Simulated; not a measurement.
# Si: energies, forces and stress near the listed structure

How do energy, forces, pressure and gap of Si change under further strains and shifts, swapped elements, distortions that keep the symmetry? Each case is one self-consistent run.

Method: DFT PBE, scalar-relativistic, plane waves, PAW.

## 1. The starting structure

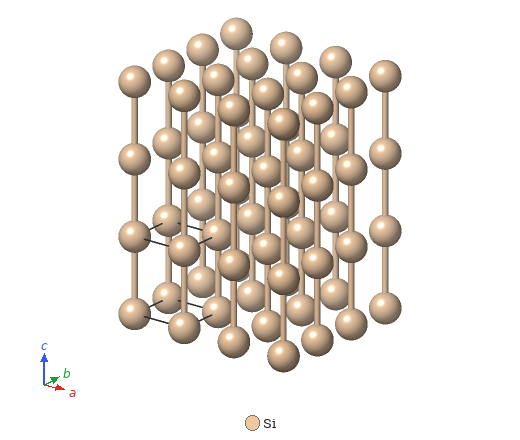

Start, viewed slightly off an axis; silicon light orange. 3×3×3 cells are drawn. Atoms on the faces are drawn again on the opposite ones.

Structure file:

```cif
data_structure
_symmetry_space_group_name_H-M 'P 1'
_symmetry_Int_Tables_number 1
_cell_length_a 2.6205
_cell_length_b 2.6205
_cell_length_c 2.4664
_cell_angle_alpha 90.000
_cell_angle_beta 90.000
_cell_angle_gamma 120.000
_cell_volume 14.67
loop_
_atom_site_label
_atom_site_type_symbol
_atom_site_fract_x
_atom_site_fract_y
_atom_site_fract_z
_atom_site_occupancy
Si1 Si 0.00000 0.00000 0.00000 1
```

The structure comes from the Materials Project (structure only).

## 2. A change within a subgroup

What differs from the listed cell: strain xx, yy, zz, yz, xz, xy = +1.1, -3.5, -2.6, -1.1, +1.9, -4.0 %.

input.yaml

```yaml
crystal:
  lattice:
    - [2.649316375, -0.1048217126, 0.0502358058]
    - [-1.4154364535, 2.2419599371, -0.050240788]
    - [0.0472800137, -0.0273025431, 2.4026237926]
  atoms:
    - { symbol: Si, position: [0.0, 0.0, 0.0] }
basis:
  ecutwfc: 420
kpoints:
  mp_grid: { grid: [16, 16, 16] }
hamiltonian:
  xc: pbe
scf:
  occupations: { method: gaussian, width: 0.1 }
output:
  forces: true
  stress: true
  eigenvalues: true
  populations: true
  write_density: true
  write_potential: true
  elf: true
  volumetric_format: npy
```

On the command line:

```
dft run input.yaml --threads 1 --pin off --max-ram 1331MiB --backend cpu --events-out ev --progress --plain --runs-dir out
```

Output:

```text
Warning: crystal.lattice misses the space group found at crystal.symmetry.tolerance 1.0e-5 in a digit that the deck types, which is why this is a warning: making the lattice exact moves one of its numbers by a whole unit of that number's last typed decimal, or more. The operation that it misses by the most changes a squared length by the fraction 8.74e-6. The run uses the lattice that is a stretch of the typed one, with no rotation, onto the one that keeps every operation to a double's rounding (on a very oblique basis the stretch itself rounds by more); the deck's lattice vector that moved farthest moved by 4.75e-6 Å. To run the lattice as typed, set crystal.symmetry.tolerance under 8.73e-6, the least fraction by which an operation that the lattice misses changes a squared length (the same key also sets how far an atom may lie from its image, so lowering it can lose operations that the atoms keep only within it), or set crystal.symmetry.detect: false (a key that needs symmetry detection or time reversal refuses this as the deck is read). crystal.lattice made exact, in Å and degrees: [[2.6493144293244493, -0.10482288581412208, 0.050238267598529486], [-1.415436410302983, 2.241962208717601, -0.05023832619759682], [0.04728238622263006, -0.02729843376622391, 2.402623792604621]]. Pasted over the deck's crystal.lattice, beside positions in fractional coordinates, it runs the same cell (given as lengths and angles, that cell in the form's own orientation, a rigid turn of the misfit's size from the one run here, for which a checkpoint.post_process_only pass over this run's state can be refused: where this run relaxes nothing, give such a pass this deck's own crystal.lattice, as typed; behind a relaxation, as crystal.lattice, the state's own cell, identity.cell in its checkpoint.json), and a matrix so pasted ends this notice, except on a very skew basis of the lattice, where the rounding of the pasted numbers themselves can read as a misfit: the cell is then moved again, and that move is told again. The lattice as run is in this notice's lattice.as_run_ang field (Run.prep()["deck_notices"] in Python, the deck_notice line of an events file, deck_notices of dft run --dry-run=json, or deck_notices in record.json in the deck's checkpoint.write directory).
Warning: RAYON_NUM_THREADS=1 ignored (pool sized by the plan → 1); use --threads N
Engine: dft, x86_64-unknown-linux-gnu
Pseudopotentials: kind: paw
Pseudopotential: Si, paw, valence charge 4, recommended cutoff 420 eV (normal), Si.paw
Functional definition: PBE
  parameter kappa = 0.804
  parameter beta = 0.06672455060314922
  exchange = pbe_x(kappa = kappa, mu = beta*pi^2/3)
  correlation = pbe_c(beta = beta)
Crystal: 1 atoms, lattice volume = 13.908 Å³
Basis set: ecut = 420 eV, 263 PW (Γ), exchange–correlation on 36×36×36 points (8 copies of the dense FFT grid, shifted against one another)
Bands: 6, of which v1, the nominal top of the filled ones, is band 2 counted from 1 (1 counted from 0)
Symmetry: 4 space group operations
Space group: C2/m (ITA 12), of the structure as read, at distance tolerance 2.4e-5 Å
k-points: 1098 of 4096
Non-local potential: Si, projectors of the file, l = 0: 2, l = 1: 2, l = 2: 2
PAW form: soft (Blöchl's): semilocal exchange-correlation on the pseudo side does not see the compensation charge
PAW one-centre angular grid: Si, 110 points (default); XC on 64 Gauss nodes
Initial density: superposition of atomic densities (neutral atoms: chi_scale 0, normalization atom), corrected by the library's trained network
Initial wavefunctions: pseudopotential atomic-orbital guess
Functional: x = pbe(κ = 0.804, μ = 0.2195149727645171), c = pbe(β = 0.06672455060314922)
SCF iter   1: F=—  HF=-635.444834 eV  |F-HF|=—  |Δ(HF+E_count)|=         —  Δρ=2.16e-3  dr2=5.15e-4  ethr=1.77e-3  ⟨swp⟩=5.2  Hψ=62079  notcnv=0
preconditioner: auto → none  [metal: Δε(μ)=0.018 eV  Ē_g=14.400 eV  σ=0.100 eV  W_gap=0.10  n_scr=0 (ndim 8)  ℏωp=19.9 eV  f_vac=0.000  D(μ)=0.35/eV (n_scr^D=0)]
SCF iter   2: F=—  HF=-635.444774 eV  |F-HF|=—  |Δ(HF+E_count)|=   6.05e-5  Δρ=8.14e-4  dr2=5.47e-5  ethr=1.29e-5  ⟨swp⟩=1.3  Hψ=15781  notcnv=0
SCF iter   3: F=—  HF=-635.444778 eV  |F-HF|=—  |Δ(HF+E_count)|=   4.81e-6  Δρ=1.48e-4  dr2=1.26e-6  ethr=1.37e-6  ⟨swp⟩=1.7  Hψ=7849  notcnv=0
iter 4 did not close the SCF: its close was put off for the readings that it lacked (scf_convergence_deferred on its scf_iter line)
SCF iter   4: F=-635.444780 eV  HF=-635.444780 eV  |F-HF|=6.86e-9  |Δ(HF+E_count)|=   1.33e-6  Δρ=1.16e-5  dr2=1.72e-8  ethr=3.14e-8  ⟨swp⟩=2.0  Hψ=8613  notcnv=0
iter 5 did not close the SCF: its close was put off for the readings that it lacked (scf_convergence_deferred on its scf_iter line)
SCF iter   5: F=-635.444780 eV  HF=-635.444780 eV  |F-HF|=7.17e-10  |Δ(HF+E_count)|=   4.70e-9  Δρ=3.74e-6  dr2=1.79e-9  ethr=4.29e-10  ⟨swp⟩=1.1  Hψ=6521  notcnv=0
SCF iter   6: F=-635.444780 eV  HF=-635.444780 eV  |F-HF|=7.96e-13  |Δ(HF+E_count)|=  5.77e-10  Δρ=1.61e-7  dr2=3.21e-12  ethr=4.47e-11  ⟨swp⟩=4.2  Hψ=26056  notcnv=0
SCF 1 converged in 6 iterations: F = -635.444780 eV  dr2 = 3.21e-12
SCF converged after 6 iterations
Free energy (F): -635.444780 eV
Harris-Foulkes:  -635.444780 eV  (|F-HF|=7.96e-13)
Internal energy: -635.443051 eV  (E = F + TS)
E sigma→0 (E₀):  -635.443916 eV
Entropy (-TS):   -0.001728 eV (-1.728 meV/atom)
Fermi energy:    10.989128 eV
--- Per-component energies (eV) ---
  E_band       = 20.710624
  E_kinetic    = 42.809806
  E_local      = 1.011768  (includes V_loc(G=0)·N_el)
  E_nonlocal   = 25.809053
  E_hartree    = 0.970099
  E_xc         = -56.563346
  E_vxc        = -48.591008  (∫ρ·V_xc dr)
  E_paw        = -512.561581  (= ΣΔE_a)
  E_vpaw       = -2.269197  (= ΣTr[D̂ρ^β])
  E_aug_tail   = 0.000006  (compensation charges beyond the density's cutoff)
  E_ewald      = -136.918856
  E_smearing   = -0.001728  (= −TS)
  E_closure    = 0.000000  (closes the sum)
  Σ components = -635.444780   (vs F -635.444780, Δ=0.00e0)
--- Forces (eV/Å), atoms counted from 1 ---
  atom   1  Si     0.00000000     0.00000000     0.00000000
  max |Σ_I F_I| component: 0.00e0 eV/Å
--- Stress (GPa, compression-positive) ---
        8.040189       4.105920      -1.900764
        4.105920      12.781296       1.097406
       -1.900764       1.097406      13.781280
  P = ⅓ Tr σ = 11.5343 GPa (115.343 kbar)
--- Band table (eV; the first three rows and the last of 1098) ---
  k-point 0: bands = ["-3.6507", "18.6089", "19.7520", "20.2321", "21.7487", "22.9077"]
  k-point 1: bands = ["-3.5536", "16.7558", "20.2404", "21.3304", "22.1127", "22.9804"]
  k-point 2: bands = ["-3.2628", "14.4217", "20.4598", "21.8970", "23.1985", "23.9189"]
  k-point 1097: bands = ["7.4109", "8.1997", "8.3897", "12.0033", "22.4237", "25.2292"]
--- Löwdin populations: 1 site ---
  site symbol       q [e]
     0     Si      3.9289
  spilling = 0.017764 (of n_electrons = 4.000000)
```

It took 6 s on 1 thread of an x86-64 CPU, shared host; peak memory 0.49 GiB.

By site:

```csv
atom,Löwdin electrons
Si1,3.93
```

Axes a, b and c in the maps are those of this run's conventional cell (a, b, c = 4.695, 2.468, 2.403 Å).

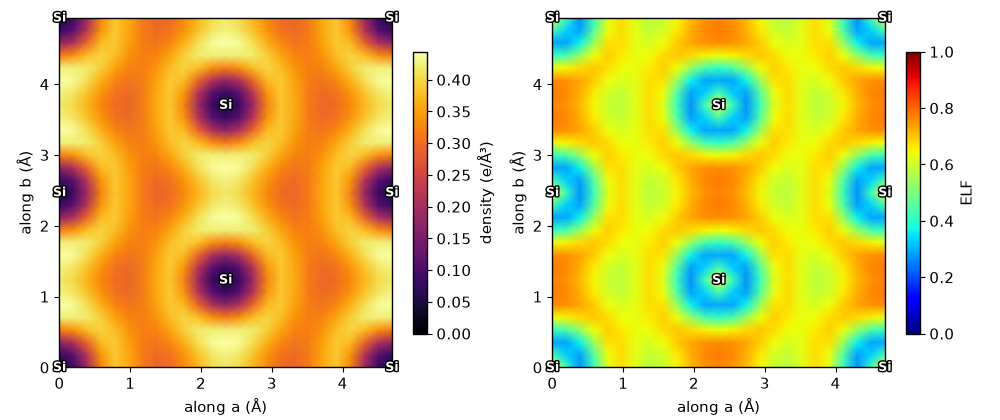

Density (left) and ELF (right) in a lattice plane of the grid's cell (edges 4.69 and 2.47 Å, at 0.000 of the third edge), which holds Si. Only atoms in the plane are labelled. Both are smooth fields of the valence electrons: close to the nuclei they are not physical.

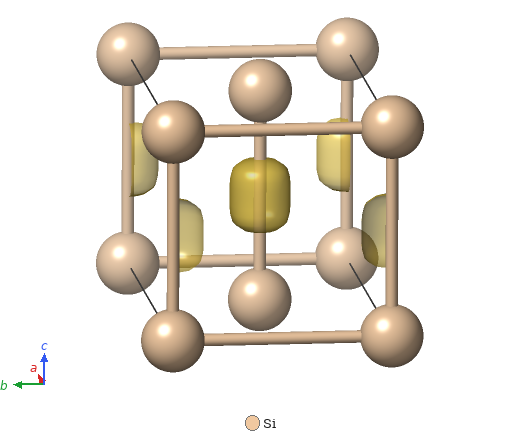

Surface of ELF = 0.84, drawn in one cell.

The highest ELF values outside the cores: 0.90 on the Si–Si line, 1.2 Å from Si.

## 3. Substitution of an element, cell strained: Si → Ge, first probe

What differs from the listed cell: Ge takes all sites of Si, and lengths are scaled by 1.049 as a first guess of the size; strain xx, yy, zz, yz, xz, xy = -1.4, -1.4, +4.6, +0.0, +0.0, +0.0 %.

input.yaml

```yaml
crystal:
  lattice:
    - [2.7100509252, 0.0, 0.0]
    - [-1.3550254626, 2.3469729468, 0.0]
    - [0.0, 0.0, 2.7057763423]
  atoms:
    - { symbol: Ge, position: [0.0, 0.0, 0.0] }
basis:
  ecutwfc: 420
kpoints:
  mp_grid: { grid: [9, 9, 6] }
hamiltonian:
  xc: pbe
scf:
  occupations: { method: gaussian, width: 0.1 }
output:
  forces: true
  stress: true
  eigenvalues: true
```

On the command line:

```
dft run input.yaml --threads 1 --pin off --max-ram 1331MiB --backend cpu --events-out ev --progress --plain --runs-dir out
```

Output (excerpt; [...] marks lines left out):

```text
[...]
SCF converged after 6 iterations
Free energy (F): -4294.667349 eV
[...]
E sigma→0 (E₀):  -4294.666111 eV
Entropy (-TS):   -0.002476 eV (-2.476 meV/atom)
Fermi energy:    12.813933 eV
[...]
--- Forces (eV/Å), atoms counted from 1 ---
  atom   1  Ge     0.00000000    -0.00000000     0.00000000
[...]
--- Stress (GPa, compression-positive) ---
       17.666590      -0.000000       0.000000
       -0.000000      17.666590       0.000000
        0.000000       0.000000      -1.932767
  P = ⅓ Tr σ = 11.1335 GPa (111.335 kbar)
--- Band table (eV; the first three rows and the last of 48) ---
  k-point 0: bands = ["-12.4510", "-12.3423", "-12.3423", "-12.1660", "-12.1660", "-1.6286", "17.8975", "21.6930", "22.6968", "22.6968", "27.9778"]
[...]
```

It took 0.51 s on 1 thread of an x86-64 CPU, shared host; peak memory 0.37 GiB.

## 4. One element swapped, cell strained: Si → Ge

input.yaml, as its differences from that of step 3:

```diff
@@ -10,3 +10,3 @@
 kpoints:
-  mp_grid: { grid: [9, 9, 6] }
+  mp_grid: { grid: [18, 18, 16] }
 hamiltonian:
@@ -19 +19,2 @@
   eigenvalues: true
+  populations: true
```

On the command line:

```
dft run input.yaml --threads 1 --pin off --max-ram 1331MiB --backend cpu --events-out ev --progress --plain --runs-dir out
```

Output (excerpt; [...] marks lines left out):

```text
Warning: RAYON_NUM_THREADS=1 ignored (pool sized by the plan → 1); use --threads N
[...]
[... 1 set-up line as earlier in the session ...]
Pseudopotential: Ge, paw, valence charge 14, recommended cutoff 420 eV (normal), Ge.paw
[... 1 set-up line as earlier in the session ...]
[...]
Crystal: 1 atoms, lattice volume = 17.210 Å³
Basis set: ecut = 420 eV, 339 PW (Γ), exchange–correlation on 40×40×40 points (8 copies of the dense FFT grid, shifted against one another)
Bands: 11, of which v1, the nominal top of the filled ones, is band 7 counted from 1 (6 counted from 0)
Symmetry: 24 space group operations
Space group: P6/mmm (ITA 191), of the structure as read, at distance tolerance 2.6e-5 Å
k-points: 333 of 5184
[...]
SCF iter   1: F=—  HF=-4294.642166 eV  |F-HF|=—  |Δ(HF+E_count)|=         —  Δρ=1.13e-3  dr2=1.86e-4  ethr=1.77e-3  ⟨swp⟩=5.1  Hψ=20604  notcnv=0
[...]
SCF iter   6: F=-4294.642099 eV  HF=-4294.642099 eV  |F-HF|=1.20e-10  |Δ(HF+E_count)|=   7.79e-9  Δρ=5.49e-7  dr2=1.93e-11  ethr=7.90e-11  ⟨swp⟩=2.0  Hψ=11888  notcnv=0
[...]
SCF converged after 6 iterations
Free energy (F): -4294.642099 eV
[...]
E sigma→0 (E₀):  -4294.641331 eV
Entropy (-TS):   -0.001537 eV (-1.537 meV/atom)
Fermi energy:    12.429951 eV
[...]
--- Forces (eV/Å), atoms counted from 1 ---
  atom   1  Ge    -0.00000000     0.00000000     0.00000000
[...]
--- Stress (GPa, compression-positive) ---
       16.655859       0.000000       0.000000
        0.000000      16.655859       0.000000
        0.000000       0.000000      -0.106307
  P = ⅓ Tr σ = 11.0685 GPa (110.685 kbar)
--- Band table (eV; the first three rows and the last of 333) ---
  k-point 0: bands = ["-12.4535", "-12.3643", "-12.3643", "-12.1733", "-12.1733", "-1.6347", "17.8995", "21.6958", "22.6899", "22.6899", "27.9644"]
[...]
--- Löwdin populations: 1 site ---
  site symbol       q [e]
     0     Ge     13.9685
  spilling = 0.002249 (of n_electrons = 14.000000)
```

Wall time 2.8 s (1 thread of an x86-64 CPU, shared host); peak memory 0.43 GiB.

By site:

```csv
atom,Löwdin electrons
Ge1,13.97
```

## 5. A change within a subgroup

Against the listed cell: strain xx, yy, zz, yz, xz, xy = +4.7, +0.0, -2.5, +0.0, +0.0, -0.6 %.

input.yaml

```yaml
crystal:
  lattice:
    - [2.7446255172, -0.016404598, 0.0]
    - [-1.3865195573, 2.2777043375, 0.0]
    - [0.0, 0.0, 2.4039062968]
  atoms:
    - { symbol: Si, position: [0.0, 0.0, 0.0] }
basis:
  ecutwfc: 420
kpoints:
  mp_grid: { grid: [16, 16, 16] }
hamiltonian:
  xc: pbe
scf:
  occupations: { method: gaussian, width: 0.1 }
output:
  forces: true
  stress: true
  eigenvalues: true
  populations: true
  write_density: true
  write_potential: true
  elf: true
  volumetric_format: npy
```

On the command line:

```
dft run input.yaml --threads 1 --pin off --max-ram 1331MiB --backend cpu --events-out ev --progress --plain --runs-dir out
```

Output (excerpt; [...] marks lines left out):

```text
Warning: RAYON_NUM_THREADS=1 ignored (pool sized by the plan → 1); use --threads N
[...]
[... 3 set-up lines as earlier in the session ...]
[...]
Crystal: 1 atoms, lattice volume = 14.973 Å³
Basis set: ecut = 420 eV, 279 PW (Γ), exchange–correlation on 40×36×36 points (8 copies of the dense FFT grid, shifted against one another)
Bands: 6, of which v1, the nominal top of the filled ones, is band 2 counted from 1 (1 counted from 0)
[... 1 set-up line as earlier in the session ...]
Space group: P2/m (ITA 10), of the structure as read, at distance tolerance 2.5e-5 Å
k-points: 1170 of 4096
[...]
SCF iter   1: F=—  HF=-635.486947 eV  |F-HF|=—  |Δ(HF+E_count)|=         —  Δρ=1.07e-3  dr2=1.05e-4  ethr=1.77e-3  ⟨swp⟩=5.0  Hψ=65771  notcnv=0
[...]
SCF iter   6: F=-635.486997 eV  HF=-635.486997 eV  |F-HF|=1.36e-12  |Δ(HF+E_count)|=  4.97e-11  Δρ=1.51e-7  dr2=1.98e-12  ethr=1.00e-12  ⟨swp⟩=3.2  Hψ=25972  notcnv=0
[...]
SCF converged after 6 iterations
Free energy (F): -635.486997 eV
[...]
E sigma→0 (E₀):  -635.486132 eV
Entropy (-TS):   -0.001729 eV (-1.729 meV/atom)
Fermi energy:    9.989506 eV
[...]
--- Forces (eV/Å), atoms counted from 1 ---
  atom   1  Si     0.00000000     0.00000000     0.00000000
[...]
--- Stress (GPa, compression-positive) ---
       -2.514613       0.467110       0.000000
        0.467110       0.251670       0.000000
        0.000000       0.000000       8.528151
  P = ⅓ Tr σ = 2.0884 GPa (20.884 kbar)
--- Band table (eV; the first three rows and the last of 1170) ---
  k-point 0: bands = ["-3.9830", "17.8224", "18.7248", "19.3653", "19.6039", "20.8887"]
[...]
--- Löwdin populations: 1 site ---
  site symbol       q [e]
     0     Si      3.9371
  spilling = 0.015735 (of n_electrons = 4.000000)
```

Wall time 7.5 s (1 thread of an x86-64 CPU, shared host); peak memory 0.51 GiB.

Per atom:

```csv
atom,Löwdin electrons
Si1,3.94
```

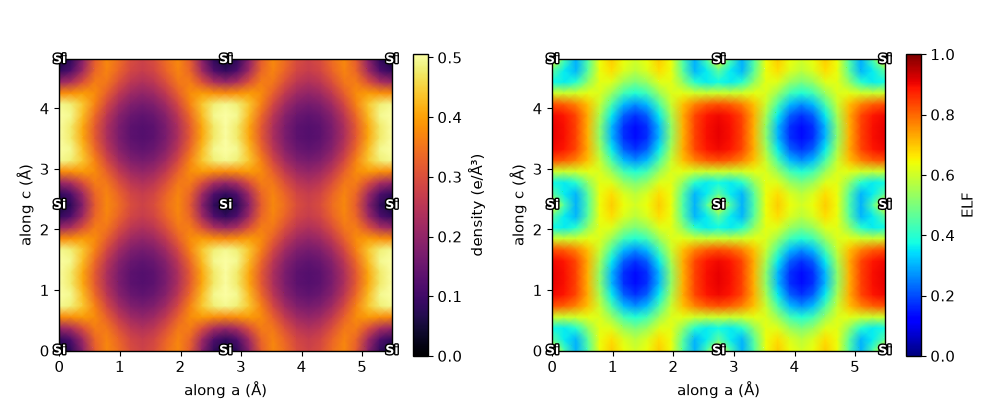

Density (left) and ELF (right) in a lattice plane of the grid's cell (edges 2.74 and 2.40 Å, at 0.000 of the third edge), which holds Si. Only atoms in the plane are labelled. Both are smooth fields of the valence electrons: close to the nuclei they are not physical.

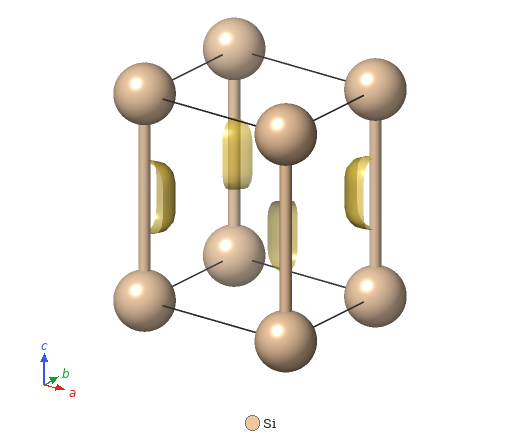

Surface of ELF = 0.85, drawn in one cell.

The highest ELF values outside the cores: 0.91 on the Si–Si line, 1.1 Å from Si.

## 6. Changing settings: xc_grid 2, mp_grid.grid [20, 20, 20]

input.yaml

```yaml
crystal:
  lattice:
    - [2.7446255172, -0.016404598, 0.0]
    - [-1.3865195573, 2.2777043375, 0.0]
    - [0.0, 0.0, 2.4039062968]
  atoms:
    - { symbol: Si, position: [0.0, 0.0, 0.0] }
basis:
  ecutwfc: 420
  xc_grid: 2
kpoints:
  mp_grid: { grid: [20, 20, 20] }
hamiltonian:
  xc: pbe
scf:
  occupations: { method: gaussian, width: 0.1 }
output:
  forces: true
  eigenvalues: true
  stress: true
```

On the command line:

```
dft run input.yaml --threads 1 --pin off --max-ram 1331MiB --backend cpu --events-out ev --progress --plain --runs-dir out
```

Output (excerpt; [...] marks lines left out):

```text
Warning: RAYON_NUM_THREADS=1 ignored (pool sized by the plan → 1); use --threads N
[...]
[... 3 set-up lines as earlier in the session ...]
[...]
Crystal: 1 atoms, lattice volume = 14.973 Å³
Basis set: ecut = 420 eV, 279 PW (Γ), exchange–correlation on 40×36×36 points (8 copies of the dense FFT grid, shifted against one another)
Bands: 6, of which v1, the nominal top of the filled ones, is band 2 counted from 1 (1 counted from 0)
[... 2 set-up lines as earlier in the session ...]
k-points: 2222 of 8000
[...]
SCF iter   1: F=—  HF=-635.488013 eV  |F-HF|=—  |Δ(HF+E_count)|=         —  Δρ=1.02e-3  dr2=8.46e-5  ethr=1.77e-3  ⟨swp⟩=5.0  Hψ=124845  notcnv=0
[...]
SCF iter   6: F=-635.488069 eV  HF=-635.488069 eV  |F-HF|=6.82e-13  |Δ(HF+E_count)|=  4.01e-11  Δρ=1.61e-7  dr2=3.89e-12  ethr=2.11e-12  ⟨swp⟩=1.3  Hψ=36116  notcnv=0
[...]
SCF converged after 6 iterations
Free energy (F): -635.488069 eV
[...]
E sigma→0 (E₀):  -635.487127 eV
Entropy (-TS):   -0.001884 eV (-1.884 meV/atom)
Fermi energy:    9.999257 eV
[...]
--- Forces (eV/Å), atoms counted from 1 ---
  atom   1  Si    -0.00000000    -0.00000000     0.00000000
[...]
--- Stress (GPa, compression-positive) ---
       -2.925172       0.655483       0.000000
        0.655483      -0.497151       0.000000
        0.000000       0.000000       9.317479
  P = ⅓ Tr σ = 1.9651 GPa (19.651 kbar)
--- Band table (eV; the first three rows and the last of 2222) ---
  k-point 0: bands = ["-3.9833", "17.8218", "18.7247", "19.3647", "19.6030", "20.8883"]
[...]
```

Wall time 8.8 s (1 thread of an x86-64 CPU, shared host); peak memory 0.67 GiB.

```csv
run,ending,energy change,pressure (GPa),gap (eV),force (eV/Å),cycles,time
step 5,converged,0,2.1,0.00,0.00,6,7.5 s
variant,converged,-1.1 meV/atom,2.0,0.00,0.00,6,8.8 s
```

Changing the k-point mesh moves the energy by -1.1 meV/atom. The energy is not variational in the mesh, so the sign tells nothing.

## 7. One element swapped, cell strained: Si → Ge, first probe

What differs from the listed cell: Ge takes all sites of Si, and lengths are scaled by 1.049 as a first guess of the size; strain xx, yy, zz, yz, xz, xy = +2.4, +2.4, +2.4, +0.0, +0.0, +0.0 %.

input.yaml

```yaml
crystal:
  lattice:
    - [2.8145034954, 0.0, 0.0]
    - [-1.4072517477, 2.437431526, 0.0]
    - [0.0, 0.0, 2.6489027434]
  atoms:
    - { symbol: Ge, position: [0.0, 0.0, 0.0] }
basis:
  ecutwfc: 420
kpoints:
  mp_grid: { grid: [9, 9, 6] }
hamiltonian:
  xc: pbe
scf:
  occupations: { method: gaussian, width: 0.1 }
output:
  forces: true
  stress: true
  eigenvalues: true
```

On the command line:

```
dft run input.yaml --threads 1 --pin off --max-ram 1331MiB --backend cpu --events-out ev --progress --plain --runs-dir out
```

Output (excerpt; [...] marks lines left out):

```text
[...]
SCF converged after 6 iterations
Free energy (F): -4294.759391 eV
[...]
E sigma→0 (E₀):  -4294.758373 eV
Entropy (-TS):   -0.002035 eV (-2.035 meV/atom)
Fermi energy:    11.700043 eV
[...]
--- Forces (eV/Å), atoms counted from 1 ---
  atom   1  Ge    -0.00000000     0.00000000     0.00000000
[...]
--- Stress (GPa, compression-positive) ---
        5.245654       0.000000       0.000000
        0.000000       5.245654       0.000000
        0.000000       0.000000       0.971570
  P = ⅓ Tr σ = 3.8210 GPa (38.210 kbar)
--- Band table (eV; the first three rows and the last of 48) ---
  k-point 0: bands = ["-13.2990", "-13.1838", "-13.1838", "-13.0292", "-13.0292", "-1.9800", "18.3258", "20.2657", "20.2657", "21.7827", "25.9456"]
[...]
```

Wall time 0.54 s (1 thread of an x86-64 CPU, shared host); peak memory 0.37 GiB.

[end of part 1 of 2]
